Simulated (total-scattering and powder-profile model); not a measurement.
# When intensities mislead: texture in Rh₇B₃

Rh₇B₃ (space group P6₃mc, No. 186), with a = 7.459 Å and c = 4.827 Å (computed by DFT). The lines were simulated for Cu Kα₁ and Kα₂ radiation, once for crystallites that point in all directions alike and once for a sample with a preferred orientation. Lines that stand closer than their width are drawn as one, and each pattern is scaled to its own strongest.

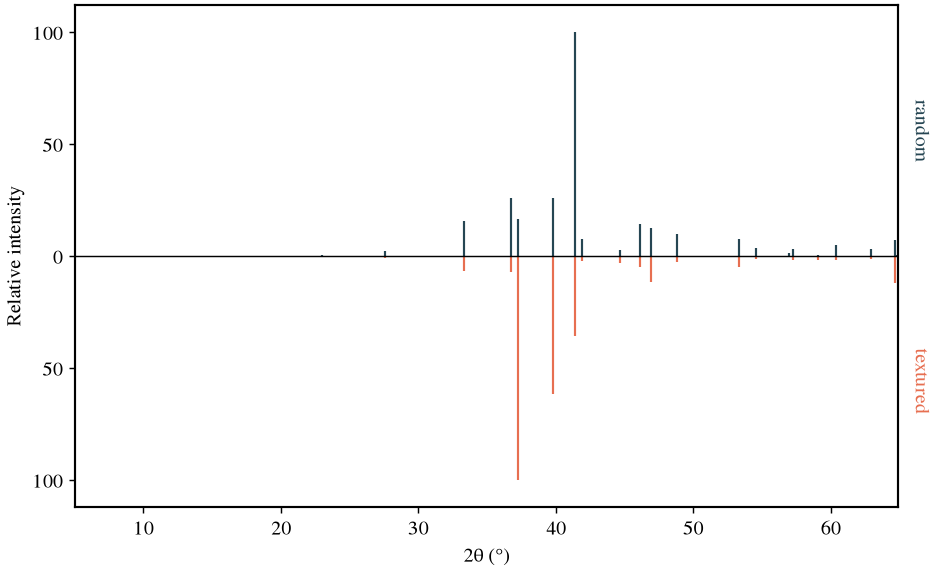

The clearest sign is the peak at 37.2°, (002): 17 % of the strongest in the random powder, 100 % in the textured one. The texture follows the March–Dollase function with parameter 0.5, under 1: crystallites lie mostly with (001) planes parallel to the sample's surface, as plates do, and reflections of planes near to them gain. Whether Rh₇B₃ takes this structure at room conditions isn't tested here.
